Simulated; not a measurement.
## Single-point calculation, with input and output: In3N4 (charge −1)

- system: In3N4, charge −1, multiplicity 3
- method: UKS PBE0-D4/def2-TZVPD

The geometry comes from this level: B3LYP-D4/def2-SVPD.

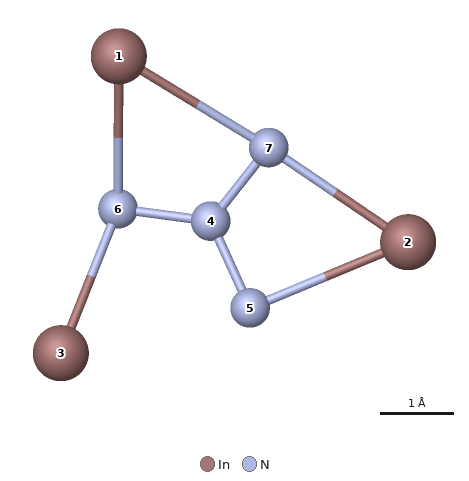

Fig. 1: The structure as given in the input (ball-and-stick view, seen on its broad side; atoms are numbered from 1 in the order of the input). Sticks mark near contacts. Bond lengths as drawn: In–N 2.29 to 2.47 Å and N–N 1.31 to 1.33 Å.

Results in brief

| quantity | value |
| --- | --- |
| outcome | converged |
| total energy | −21476.7024 eV |
| mean-field energy | −21476.3311 eV |
| dispersion energy | −0.3713 eV |
| ⟨S²⟩ | 2.046 |
| SCF solution under orbital rotations | stable |
| HOMO (either spin) | 0.32 eV |
| LUMO (either spin) | 0.90 eV |
| hardware | 4 threads of Arm Neoverse V2, 23 GiB of memory available, shared host |
| wall time | 28 s (CPU time 1.8 min) |
| peak memory | 2.2 GiB |

The highest filled orbital lies above zero: either the extra electron isn't bound at this level, or the self-interaction error of the functional lifts the level.

The input
```yaml
crystal:
  periodic: [false, false, false]
  atoms:
    - {symbol: In, position_ang: [-0.289259, -1.438521, 2.147509]}
    - {symbol: In, position_ang: [-1.778279, -0.084509, -2.191042]}
    - {symbol: In, position_ang: [1.786756, 1.921456, 0.768947]}
    - {symbol: N, position_ang: [0.129204, -0.142183, -0.207186]}
    - {symbol: N, position_ang: [0.036478, 0.896998, -1.036117]}
    - {symbol: N, position_ang: [1.087093, -0.261557, 0.678604]}
    - {symbol: N, position_ang: [-0.971984, -0.891684, -0.160715]}
basis:
  gaussian: {orbitals: def2-TZVPD, initial_orbitals: start.molden}
total_charge: -1
magnetization: {spin_polarized: true, initial_magnetization: 2}
hamiltonian: {xc: pbe0, dispersion: d4}
scf: {omitted_lower_state_checks: [starts]}
output: {orbitals: {seedname: orbitals}}
```

Launch command:
```bash
dft run in.yaml --threads 4 --pin off --events-out ev --progress --plain --max-ram 8704MiB
```

Log
```
Functional definition: PBE0
  name "PBE0"
  cite "Adamo & Barone, J. Chem. Phys. 110, 6158 (1999) doi:10.1063/1.478522"
  cite "Perdew, Burke & Ernzerhof, Phys. Rev. Lett. 77, 3865 (1996) doi:10.1103/PhysRevLett.77.3865"
  parent pbe
  parameter a = 0.25
  parameter kappa = 0.804
  parameter beta = 0.06672455060314922
  exchange = (1 - a)*pbe_x(kappa = kappa, mu = beta*pi^2/3) + a*exact_x
  correlation = pbe_c(beta = beta)
these checks for a lower state are left out or cut short: starts
2255 factors; their error is unknown
mean field evaluation 1: about -21472.4419 eV, gradient 1.0e2 eV
mean field evaluation 2: about -21475.9479 eV, gradient 3.9e0 eV
mean field evaluation 4: about -21476.1740 eV, gradient 3.2e-2 eV
mean field evaluation 8: about -21476.3310 eV, gradient 2.6e-5 eV
mean field -21476.33104662 eV, -789.2406087833 hartree, gradient 2.1e-5 eV, S^2 2.045820; 0 other end points of the search recorded, 0 dependent functions left out
reference -21476.33108122 eV, -789.2406100549 hartree; 47, 45 occupied and 269, 271 virtual orbitals, 2255 factors
Total energy: -21476.70235872 eV, -789.2542542511 hartree
Checks for a lower state left out: starts
```

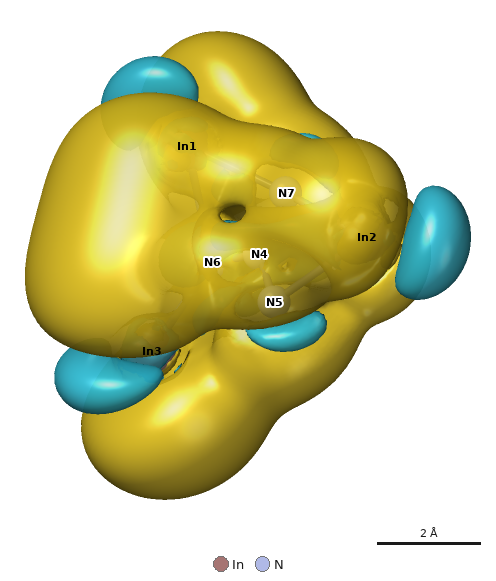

Fig. 2: Isosurfaces of the spin density (α minus β) at +0.002 (yellow) and −0.002 e/Å³ (cyan), seen at a tilt. The unpaired spin (2 electrons) lies mostly on N5 (about 0.6), N7 (about 0.4), In3 (about 0.4), In1 (about 0.3) and N4 (about 0.2), in electrons by Hirshfeld's partition.

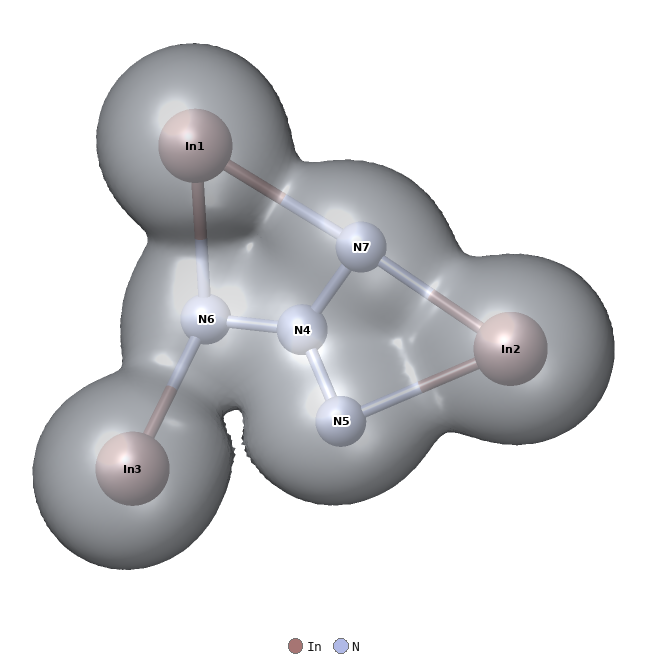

Fig. 3: Isosurface of the electron density at 0.2 e/Å³ (grey), seen face on. At this value the surface is in one piece. On the grid the lowest density along these lines, outside the cores, is 2.7 e/Å³ (N–N, 1.31 Å), 0.45 e/Å³ (In–N, 2.29 Å), 0.38 e/Å³ (In–N, 2.36 Å) and 0.31 e/Å³ (In–N, 2.47 Å).

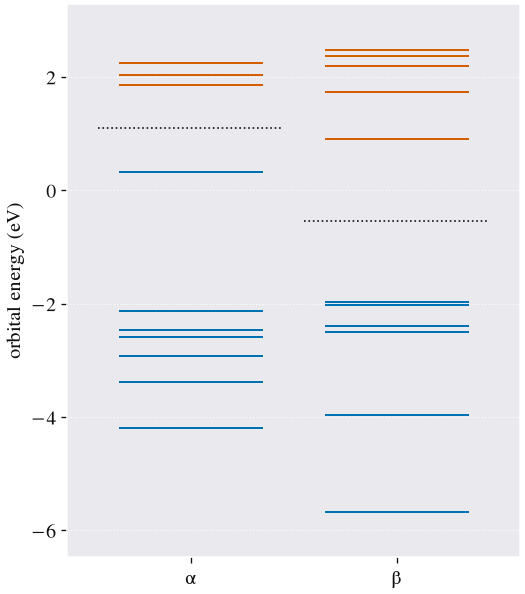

Fig. 4: Orbital energies near the frontier for α and β spins; the dotted line parts filled from empty levels, and levels within 0.02 eV of each other stand side by side. α: highest filled 0.32 eV, lowest empty 1.86 eV, 1.54 eV apart; β: highest filled −1.98 eV, lowest empty 0.90 eV, 2.88 eV apart.
